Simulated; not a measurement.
# AlGa2H (singlet): one geometry, many settings

What do other methods and options give for AlGa2H (singlet) at this geometry, and how long do they take?

Program: an electronic-structure code, Gaussian basis. Level of theory: the settings change from run to run. These are calculated values, not measurements.

30 further runs of the same task are left out: 15 that didn't finish, 15 set aside as unsound or not needed. Runs told in other sessions of the task aren't counted.

## 1. The system

The geometry is a PBE0/def2-TZVP stationary point (not a proven minimum). No spin-orbit coupling is included. The filled d shell of Ga may be among the frozen orbitals whatever the setting's name suggests.

4 atoms, charge 0, spin multiplicity 1.

Atoms are counted from 1 here; the program's logs count them from 0.

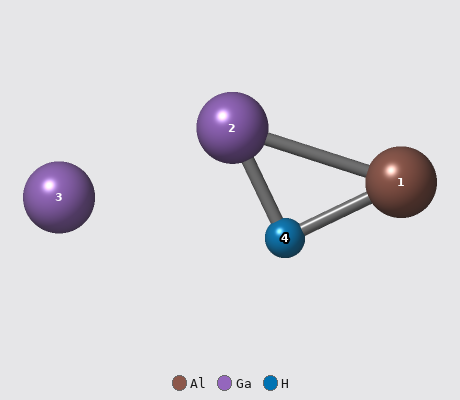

The geometry (aluminium brown, gallium purple, hydrogen blue); atoms are numbered from 1 in the order of the file.

## 2. CASCI(4,8)/STO-3G

File in.yaml:

```yaml
crystal:
  periodic: [false, false, false]
  atoms:
    - {symbol: Al, position_ang: [0.000000, 0.600508, 3.133510]}
    - {symbol: Ga, position_ang: [0.000000, -0.494389, 0.729194]}
    - {symbol: Ga, position_ang: [0.000000, 0.244191, -1.960839]}
    - {symbol: H, position_ang: [0.000000, 1.232139, 1.316644]}
basis:
  gaussian: {orbitals: STO-3G}
correlation: {active_space: {window: {electrons: 4, orbitals: 8}, fixed_orbitals: true}}
output: {forces: true}
```

The run is started by

```
> dft run in.yaml --threads 1 --pin off --events-out ev --progress --plain --max-ram 2393MiB
```

The program printed:

```text
Functional definition: HF
  name "HF"
  cite "Fock, Z. Phys. 61, 126 (1930) doi:10.1007/BF01340294"
  parent pbe
  exchange = exact_x
  correlation = 0
452 factors; integrals over basis functions are off by at most 1.1e-4 eV
mean field evaluation 1: about -109962.9161 eV, gradient 1.0e1 eV
mean field evaluation 2: about -109962.9252 eV, gradient 1.0e1 eV
mean field evaluation 4: about -109964.2677 eV, gradient 2.8e0 eV
mean field evaluation 8: about -109964.4097 eV, gradient 1.5e0 eV
mean field evaluation 16: about -109965.7898 eV, gradient 1.5e0 eV
mean field evaluation 32: about -109965.9821 eV, gradient 4.4e-3 eV
mean field evaluation 64: about -109942.1506 eV, gradient 3.5e1 eV
mean field evaluation 96: about -109965.7286 eV, gradient 1.6e-1 eV
mean field evaluation 128: about -109965.7420 eV, gradient 3.6e0 eV
mean field evaluation 160: about -109965.8437 eV, gradient 8.8e-2 eV
mean field evaluation 192: about -109965.7939 eV, gradient 2.1e0 eV
mean field evaluation 224: about -109965.6312 eV, gradient 4.1e0 eV
mean field evaluation 256: about -109965.9426 eV, gradient 2.5e-6 eV
mean field evaluation 288: about -109960.4861 eV, gradient 9.2e0 eV
mean field evaluation 320: about -109965.9436 eV, gradient 5.1e-1 eV
mean field evaluation 352: about -109957.1066 eV, gradient 2.1e1 eV
mean field evaluation 384: about -109965.8549 eV, gradient 3.5e0 eV
mean field evaluation 416: about -109964.4173 eV, gradient 1.1e0 eV
mean field evaluation 448: about -109965.9814 eV, gradient 1.5e-1 eV
mean field -109965.98206865 eV, -4041.1753034030 hartree, gradient 2.9e-6 eV, S^2 0.000000; 28 other end points of the search recorded, 0 dependent functions left out
reference -109965.98206865 eV, -4041.1753034030 hartree; 38, 38 occupied and 8, 8 virtual orbitals, 452 factors
state -109969.15856478 eV, -4041.2920374828 hartree
the calculation of the forces begins
WARN: the results are in doubt because the forces break the atoms' symmetry
Total energy: -109969.15856478 eV, -4041.2920374828 hartree
Atom 0 at     0.000000     0.600508     3.133510 Å, force    -0.685485    -0.420491     6.758751 eV/Å
Atom 1 at     0.000000    -0.494389     0.729194 Å, force     0.521763     2.249433    -3.170619 eV/Å
Atom 2 at     0.000000     0.244191    -1.960839 Å, force    -0.473527    -0.536237     1.551627 eV/Å
Atom 3 at     0.000000     1.232139     1.316644 Å, force     0.637249    -1.292705    -5.139759 eV/Å
Dipole moment:    -0.214539     0.551231    -1.338388 e Å
In doubt: the forces break the atoms' symmetry
```

It took 20 s on 1 thread of Arm Neoverse V1, shared host.

From the report: 784 determinants; active occupations 1.97, 1.24, 0.75, 0.03, 0.01, 0.00, 0.00, 0.00. Mind the lines of doubt at the end of the log.

## 3. BCCD(T) on RHF/cc-pVDZ

in.yaml, as its differences from that of step 2:

```diff
@@ -8,4 +8,6 @@
 basis:
-  gaussian: {orbitals: STO-3G}
-correlation: {active_space: {window: {electrons: 4, orbitals: 8}, fixed_orbitals: true}}
+  gaussian: {orbitals: cc-pVDZ}
+magnetization: {spin_polarized: false}
+correlation: {method: bccd_t, electrons: outside_noble_gas}
+accuracy: high
 output: {forces: true}
```

The command is unchanged.

The program printed:

```text
Functional definition: HF
  name "HF"
  cite "Fock, Z. Phys. 61, 126 (1930) doi:10.1007/BF01340294"
  parent pbe
  exchange = exact_x
  correlation = 0
1627 factors; integrals over basis functions are off by at most 4.5e-9 eV
mean field evaluation 1: about -111261.1675 eV, gradient 1.1e1 eV
mean field evaluation 2: about -111261.1756 eV, gradient 1.1e1 eV
mean field evaluation 4: about -111262.2725 eV, gradient 1.6e0 eV
mean field evaluation 8: about -111262.3313 eV, gradient 2.2e-1 eV
mean field evaluation 16: about -111262.3336 eV, gradient 7.0e-3 eV
mean field evaluation 32: about -111262.4741 eV, gradient 1.0e0 eV
mean field evaluation 64: about -111262.3336 eV, gradient 1.3e-6 eV
mean field evaluation 96: about -111262.3336 eV, gradient 5.5e-8 eV
mean field evaluation 128: about -111262.3389 eV, gradient 5.7e-2 eV
mean field evaluation 160: about -111251.4719 eV, gradient 1.6e1 eV
mean field evaluation 192: about -111251.6844 eV, gradient 7.3e0 eV
mean field evaluation 224: about -111260.3305 eV, gradient 1.0e-3 eV
mean field evaluation 256: about -111263.7636 eV, gradient 3.1e-1 eV
mean field evaluation 288: about -111260.3992 eV, gradient 2.0e0 eV
mean field evaluation 320: about -111259.4988 eV, gradient 3.5e-2 eV
mean field -111263.75996369 eV, -4088.8677613805 hartree, gradient 4.9e-8 eV, S^2 0.000000; 10 other end points of the search recorded, 0 dependent functions left out; unrestricted orbitals would lower it
determinant -111263.75996369 eV, -4088.8677613805 hartree, with singles and doubles -111269.06413678 eV, -4089.0626861460 hartree
determinant -111262.33357528 eV, -4088.8153425733 hartree, with singles and doubles -111268.26578347 eV, -4089.0333472030 hartree
determinant -111260.33045377 eV, -4088.7417292156 hartree, with singles and doubles -111266.01905378 eV, -4088.9507814099 hartree
33 core orbitals not correlated: weight in the atoms' cores, before any rotation towards them, 0.999 or more for the frozen orbitals, at most 0.001 for the correlated occupied ones
reference -111263.75996369 eV, -4088.8677613805 hartree; 5, 5 occupied and 39, 39 virtual orbitals, 1627 factors
second order -4.04293491 eV of doubles, -0.00000000 eV of singles
cycle   1  -5.29869737 eV  change    5.5e-3 eV  update   5.2e-3
cycle   2  -5.29717826 eV  change    1.5e-3 eV  update   1.9e-3
cycle   3  -5.29598566 eV  change    1.2e-3 eV  update   1.3e-3
cycle   4  -5.29590314 eV  change    8.3e-5 eV  update   7.6e-4
cycle   5  -5.29628721 eV  change   -3.8e-4 eV  update   3.8e-4
cycle   6  -5.29651205 eV  change   -2.2e-4 eV  update   2.2e-4
cycle   7  -5.29653813 eV  change   -2.6e-5 eV  update   1.1e-4
cycle   8  -5.29653099 eV  change    7.1e-6 eV  update   5.9e-5
cycle   9  -5.29651859 eV  change    1.2e-5 eV  update   2.8e-5
cycle  10  -5.29650902 eV  change    9.6e-6 eV  update   1.5e-5
cycle  11  -5.29651045 eV  change   -1.4e-6 eV  update   8.9e-6
cycle  12  -5.29651135 eV  change   -9.0e-7 eV  update   5.2e-6
cycle  13  -5.29651286 eV  change   -1.5e-6 eV  update   2.9e-6
cycle  14  -5.29651300 eV  change   -1.4e-7 eV  update   1.5e-6
cycle  15  -5.29651274 eV  change    2.5e-7 eV  update   6.7e-7
cycle  16  -5.29651253 eV  change    2.2e-7 eV  update   2.9e-7
cycle  17  -5.29651229 eV  change    2.3e-7 eV  update   1.4e-7
cycle  18  -5.29651224 eV  change    4.6e-8 eV  update   7.6e-8
cycle  19  -5.29651220 eV  change    4.3e-8 eV  update   6.1e-8
cycle  20  -5.29651217 eV  change    2.9e-8 eV  update   4.0e-8
cycle  21  -5.29651218 eV  change   -5.2e-9 eV  update   1.9e-7
cycle  22  -5.29651219 eV  change   -1.7e-8 eV  update   8.8e-8
cycle  23  -5.29651221 eV  change   -1.7e-8 eV  update   3.7e-8
cycle  24  -5.29651222 eV  change   -4.3e-9 eV  update   1.7e-8
cycle  25  -5.29651222 eV  change   -3.3e-9 eV  update   8.9e-9
cycle  26  -5.29651222 eV  change   2.2e-10 eV  update   5.1e-9
cycle  27  -5.29651222 eV  change    2.1e-9 eV  update   2.7e-9
cycle  28  -5.29651222 eV  change    1.2e-9 eV  update   1.1e-9
cycle  29  -5.29651221 eV  change   1.9e-10 eV  update  5.0e-10
perturbative correction -0.21464426 eV, -0.0078880311 hartree
the calculation of the forces begins
Total energy: -111269.27112017 eV, -4089.0702926454 hartree
Atom 0 at     0.000000     0.600508     3.133510 Å, force     0.000000     0.104767     0.260688 eV/Å
Atom 1 at     0.000000    -0.494389     0.729194 Å, force    -0.000000    -0.219816    -0.069027 eV/Å
Atom 2 at     0.000000     0.244191    -1.960839 Å, force     0.000000     0.049828    -0.204109 eV/Å
Atom 3 at     0.000000     1.232139     1.316644 Å, force     0.000000     0.065221     0.012447 eV/Å
Dipole moment:    -0.000000    -0.077441    -0.440285 e Å
```

Run time: 36 s. Hardware: 1 thread of Arm Neoverse V1, shared host; peak memory 0.33 GiB.

From the report: correlation -5.5112 eV; largest double amplitude 0.08.

## 4. BCCD(T) on RHF/def2-mTZVP

in.yaml, as its differences from that of step 3:

```diff
@@ -8,3 +8,3 @@
 basis:
-  gaussian: {orbitals: cc-pVDZ}
+  gaussian: {orbitals: def2-mTZVP, fitting: {mean_field: def2-universal-jkfit}}
 magnetization: {spin_polarized: false}
@@ -12,2 +12,2 @@
 accuracy: high
-output: {forces: true}
+scf: {lower_state_search: light}
```

Same command.

The program printed:

```text
Functional definition: HF
  name "HF"
  cite "Fock, Z. Phys. 61, 126 (1930) doi:10.1007/BF01340294"
  parent pbe
  exchange = exact_x
  correlation = 0
678 factors; integrals over basis functions are off by at most 7.3e-1 eV
mean field evaluation 1: about -111262.7629 eV, gradient 1.1e1 eV
mean field evaluation 2: about -111263.4242 eV, gradient 9.8e0 eV
mean field evaluation 4: about -111263.8842 eV, gradient 1.1e0 eV
mean field evaluation 8: about -111263.9111 eV, gradient 2.4e-6 eV
mean field evaluation 16: about -111263.9111 eV, gradient 2.3e-4 eV
mean field evaluation 32: about -111262.7630 eV, gradient 1.1e1 eV
mean field evaluation 64: about -111256.3191 eV, gradient 6.2e0 eV
mean field evaluation 96: about -111265.3698 eV, gradient 1.7e-8 eV
mean field evaluation 128: about -111263.9111 eV, gradient 7.3e-3 eV
mean field evaluation 160: about -111261.9088 eV, gradient 6.7e-1 eV
mean field evaluation 192: about -111265.3698 eV, gradient 6.1e-3 eV
mean field evaluation 224: about -111261.8904 eV, gradient 4.3e-2 eV
mean field -111265.36984510 eV, -4088.9269234308 hartree, gradient 1.7e-8 eV, S^2 0.000000; 9 other end points of the search recorded, 0 dependent functions left out; unrestricted orbitals would lower it
mean field evaluation 256: about -111265.6865 eV, gradient 8.6e-1 eV
determinant -111265.36984510 eV, -4088.9269234308 hartree, with singles and doubles -111270.37937877 eV, -4089.1110203978 hartree
determinant -111263.91108751 eV, -4088.8733150784 hartree, with singles and doubles -111269.57692558 eV, -4089.0815307869 hartree
determinant -111261.89047385 eV, -4088.7990588960 hartree, with singles and doubles -111267.32131074 eV, -4088.9986384705 hartree
33 core orbitals not correlated: weight in the atoms' cores, before any rotation towards them, 0.999 or more for the frozen orbitals, at most 0.001 for the correlated occupied ones
reference -111265.36984510 eV, -4088.9269234308 hartree; 5, 5 occupied and 59, 59 virtual orbitals, 678 factors
second order -3.80277362 eV of doubles, -0.00000000 eV of singles
cycle   1  -4.96238507 eV  change   -1.0e-1 eV  update   2.0e-2
cycle   2  -4.96871992 eV  change   -6.3e-3 eV  update   6.1e-3
cycle   3  -4.97037091 eV  change   -1.7e-3 eV  update   2.4e-3
cycle   4  -4.97147540 eV  change   -1.1e-3 eV  update   1.0e-3
cycle   5  -4.97178513 eV  change   -3.1e-4 eV  update   6.0e-4
cycle   6  -4.97184111 eV  change   -5.6e-5 eV  update   3.4e-4
cycle   7  -4.97188226 eV  change   -4.1e-5 eV  update   2.0e-4
cycle   8  -4.97189172 eV  change   -9.5e-6 eV  update   1.2e-4
cycle   9  -4.97186823 eV  change    2.3e-5 eV  update   5.9e-5
cycle  10  -4.97186672 eV  change    1.5e-6 eV  update   2.9e-5
cycle  11  -4.97187517 eV  change   -8.4e-6 eV  update   1.4e-5
cycle  12  -4.97187718 eV  change   -2.0e-6 eV  update   7.0e-6
cycle  13  -4.97187764 eV  change   -4.7e-7 eV  update   4.0e-6
cycle  14  -4.97187672 eV  change    9.2e-7 eV  update   2.4e-6
cycle  15  -4.97187603 eV  change    7.0e-7 eV  update   1.3e-6
cycle  16  -4.97187590 eV  change    1.2e-7 eV  update   6.4e-7
cycle  17  -4.97187590 eV  change    5.0e-9 eV  update   2.9e-7
cycle  18  -4.97187588 eV  change    2.0e-8 eV  update   1.6e-7
cycle  19  -4.97187589 eV  change   -8.6e-9 eV  update   8.7e-8
cycle  20  -4.97187589 eV  change   -2.3e-9 eV  update   5.8e-8
cycle  21  -4.97187587 eV  change    1.7e-8 eV  update   4.3e-8
cycle  22  -4.97187566 eV  change    2.1e-7 eV  update   2.5e-7
cycle  23  -4.97187553 eV  change    1.3e-7 eV  update   1.5e-7
cycle  24  -4.97187550 eV  change    3.3e-8 eV  update   7.1e-8
cycle  25  -4.97187549 eV  change    8.4e-9 eV  update   4.0e-8
cycle  26  -4.97187549 eV  change    2.6e-9 eV  update   2.1e-8
cycle  27  -4.97187548 eV  change    2.4e-9 eV  update   1.3e-8
cycle  28  -4.97187548 eV  change  -1.7e-11 eV  update   6.4e-9
cycle  29  -4.97187548 eV  change  -2.4e-10 eV  update   3.3e-9
cycle  30  -4.97187548 eV  change  -1.9e-11 eV  update   1.3e-9
cycle  31  -4.97187548 eV  change  -4.2e-11 eV  update  5.7e-10
perturbative correction -0.20690440 eV, -0.0076035965 hartree
Total energy: -111270.54862498 eV, -4089.1172400813 hartree
```

Run time: 26 s. Hardware: 1 thread of Arm Neoverse V1, shared host.

From the report: correlation -5.1788 eV; largest double amplitude 0.08.

## 5. BCCD(T) on RHF/6-31G

in.yaml, as its differences from that of step 4:

```diff
@@ -8,6 +8,4 @@
 basis:
-  gaussian: {orbitals: def2-mTZVP, fitting: {mean_field: def2-universal-jkfit}}
+  gaussian: {orbitals: 6-31G}
 magnetization: {spin_polarized: false}
-correlation: {method: bccd_t, electrons: outside_noble_gas}
-accuracy: high
-scf: {lower_state_search: light}
+correlation: {method: bccd_t, electrons: valence}
```

Same command.

The program printed:

```text
Functional definition: HF
  name "HF"
  cite "Fock, Z. Phys. 61, 126 (1930) doi:10.1007/BF01340294"
  parent pbe
  exchange = exact_x
  correlation = 0
670 factors; integrals over basis functions are off by at most 3.7e-4 eV
mean field evaluation 1: about -111244.7185 eV, gradient 8.7e0 eV
mean field evaluation 2: about -111244.7374 eV, gradient 8.7e0 eV
mean field evaluation 4: about -111245.4753 eV, gradient 1.4e0 eV
mean field evaluation 8: about -111245.5072 eV, gradient 1.5e-1 eV
mean field evaluation 16: about -111245.5084 eV, gradient 1.5e-2 eV
mean field evaluation 32: about -111246.8618 eV, gradient 1.5e-2 eV
mean field evaluation 64: about -111245.6423 eV, gradient 9.9e-1 eV
mean field evaluation 96: about -111245.5084 eV, gradient 2.3e-6 eV
mean field evaluation 128: about -111245.5074 eV, gradient 7.0e-1 eV
mean field evaluation 160: about -111235.9068 eV, gradient 1.4e1 eV
mean field evaluation 192: about -111244.8553 eV, gradient 4.1e0 eV
mean field evaluation 224: about -111246.8618 eV, gradient 8.0e-4 eV
mean field evaluation 256: about -111242.6587 eV, gradient 2.2e-1 eV
mean field evaluation 288: about -111246.8593 eV, gradient 5.7e-1 eV
mean field evaluation 320: about -111243.4531 eV, gradient 1.4e-2 eV
mean field evaluation 352: about -111243.4333 eV, gradient 1.9e-1 eV
mean field -111246.86176197 eV, -4088.2467639213 hartree, gradient 2.2e-6 eV, S^2 0.000000; 10 other end points of the search recorded, 0 dependent functions left out; unrestricted orbitals would lower it
determinant -111246.86176197 eV, -4088.2467639213 hartree, with singles and doubles -111258.78606309 eV, -4088.6849739049 hartree
determinant -111245.50836255 eV, -4088.1970274099 hartree, with singles and doubles -111258.18906054 eV, -4088.6630344659 hartree
determinant -111243.45314003 eV, -4088.1214993753 hartree, with singles and doubles -111255.91269249 eV, -4088.5793794827 hartree
23 core orbitals not correlated: weight in the atoms' cores, before any rotation towards them, 1.000 or more for the frozen orbitals, at most 0.000 for the correlated occupied ones
reference -111246.86176197 eV, -4088.2467639213 hartree; 15, 15 occupied and 35, 35 virtual orbitals, 670 factors
second order -11.78462687 eV of doubles, -0.00000000 eV of singles
cycle   1  -11.90866710 eV  change    1.6e-2 eV  update   6.7e-3
cycle   2  -11.90209348 eV  change    6.6e-3 eV  update   2.5e-3
cycle   3  -11.90350153 eV  change   -1.4e-3 eV  update   1.6e-3
cycle   4  -11.90203409 eV  change    1.5e-3 eV  update   1.0e-3
cycle   5  -11.90316832 eV  change   -1.1e-3 eV  update   5.9e-4
cycle   6  -11.90346172 eV  change   -2.9e-4 eV  update   3.5e-4
cycle   7  -11.90322726 eV  change    2.3e-4 eV  update   1.8e-4
cycle   8  -11.90324362 eV  change   -1.6e-5 eV  update   8.3e-5
cycle   9  -11.90325148 eV  change   -7.9e-6 eV  update   3.2e-5
perturbative correction -0.24512671 eV, -0.0090082405 hartree
Total energy: -111259.01014017 eV, -4088.6932085854 hartree
```

It took 14 s on 1 thread of Arm Neoverse V1, shared host.

From the report: correlation -12.1484 eV; largest double amplitude 0.09.

## 6. MP2 on RHF/cc-pVDZ

in.yaml, as its differences from that of step 5:

```diff
@@ -8,4 +8,6 @@
 basis:
-  gaussian: {orbitals: 6-31G}
+  gaussian: {orbitals: cc-pVDZ}
 magnetization: {spin_polarized: false}
-correlation: {method: bccd_t, electrons: valence}
+correlation: {method: mp2, electrons: outside_noble_gas}
+scf: {lower_state_search: light}
+output: {forces: true}
```

The command is unchanged.

The program printed:

```text
Functional definition: HF
  name "HF"
  cite "Fock, Z. Phys. 61, 126 (1930) doi:10.1007/BF01340294"
  parent pbe
  exchange = exact_x
  correlation = 0
872 factors; integrals over basis functions are off by at most 1.1e-3 eV
mean field evaluation 1: about -111261.1713 eV, gradient 1.1e1 eV
mean field evaluation 2: about -111261.1758 eV, gradient 1.1e1 eV
mean field evaluation 4: about -111262.2726 eV, gradient 1.5e0 eV
mean field evaluation 8: about -111262.3312 eV, gradient 2.2e-1 eV
mean field evaluation 16: about -111263.4834 eV, gradient 4.6e0 eV
mean field evaluation 32: about -111262.3335 eV, gradient 4.1e-6 eV
mean field evaluation 64: about -111259.3802 eV, gradient 1.9e1 eV
mean field -111263.75989188 eV, -4088.8677587416 hartree, gradient 1.6e-6 eV, S^2 0.000000; 8 other end points of the search recorded, 0 dependent functions left out; unrestricted orbitals would lower it
33 core orbitals not correlated: weight in the atoms' cores, before any rotation towards them, 0.999 or more for the frozen orbitals, at most 0.001 for the correlated occupied ones
reference -111263.75989188 eV, -4088.8677587416 hartree; 5, 5 occupied and 39, 39 virtual orbitals, 872 factors
second order -4.04288944 eV of doubles, -0.00000000 eV of singles
the calculation of the forces begins
mean field evaluation 96: about -111263.7599 eV, gradient 1.6e-6 eV
Total energy: -111267.80278132 eV, -4089.0163321881 hartree
Atom 0 at     0.000000     0.600508     3.133510 Å, force     0.000000     0.079669     0.222452 eV/Å
Atom 1 at     0.000000    -0.494389     0.729194 Å, force    -0.000000    -0.122692    -0.034118 eV/Å
Atom 2 at     0.000000     0.244191    -1.960839 Å, force     0.000000     0.040200    -0.168702 eV/Å
Atom 3 at     0.000000     1.232139     1.316644 Å, force    -0.000000     0.002823    -0.019632 eV/Å
Dipole moment:    -0.000000    -0.094932    -0.458512 e Å
```

Run time: 13 s. Hardware: 1 thread of Arm Neoverse V1, shared host.

## 7. HF/cc-pVDZ

in.yaml, as its differences from that of step 6:

```diff
@@ -8,6 +8,5 @@
 basis:
-  gaussian: {orbitals: cc-pVDZ}
+  gaussian: {orbitals: cc-pVDZ, fitting: {mean_field: def2-universal-jkfit}}
 magnetization: {spin_polarized: false}
-correlation: {method: mp2, electrons: outside_noble_gas}
-scf: {lower_state_search: light}
-output: {forces: true}
+hamiltonian: {xc: hf, pseudopotentials: {relativity: scalar}}
+output: {orbitals: {seedname: orbitals}}
```

The command is unchanged.

The program printed:

```text
Functional definition: HF
  name "HF"
  cite "Fock, Z. Phys. 61, 126 (1930) doi:10.1007/BF01340294"
  parent pbe
  exchange = exact_x
  correlation = 0
678 factors; integrals over basis functions are off by at most 3.7e-1 eV
mean field evaluation 1: about -112090.3171 eV, gradient 1.1e1 eV
mean field evaluation 2: about -112090.9943 eV, gradient 8.7e0 eV
mean field evaluation 4: about -112091.4580 eV, gradient 9.6e-1 eV
mean field evaluation 8: about -112091.4806 eV, gradient 9.3e-6 eV
mean field evaluation 16: about -112092.9026 eV, gradient 1.2e-5 eV
mean field evaluation 32: about -112091.4799 eV, gradient 2.9e-1 eV
mean field evaluation 64: about -112091.4728 eV, gradient 4.3e-1 eV
mean field -112092.90257114 eV, -4119.3381901911 hartree, gradient 1.0e-5 eV, S^2 0.000000; 2 other end points of the search recorded, 0 dependent functions left out
reference -112092.90257114 eV, -4119.3381901911 hartree; 38, 38 occupied and 39, 39 virtual orbitals, 678 factors
Total energy: -112092.90257114 eV, -4119.3381901911 hartree
Relativity: scalar
```

Run time: 6 s. Hardware: 1 thread of Arm Neoverse V1, shared host.

[end of part 1 of 2]
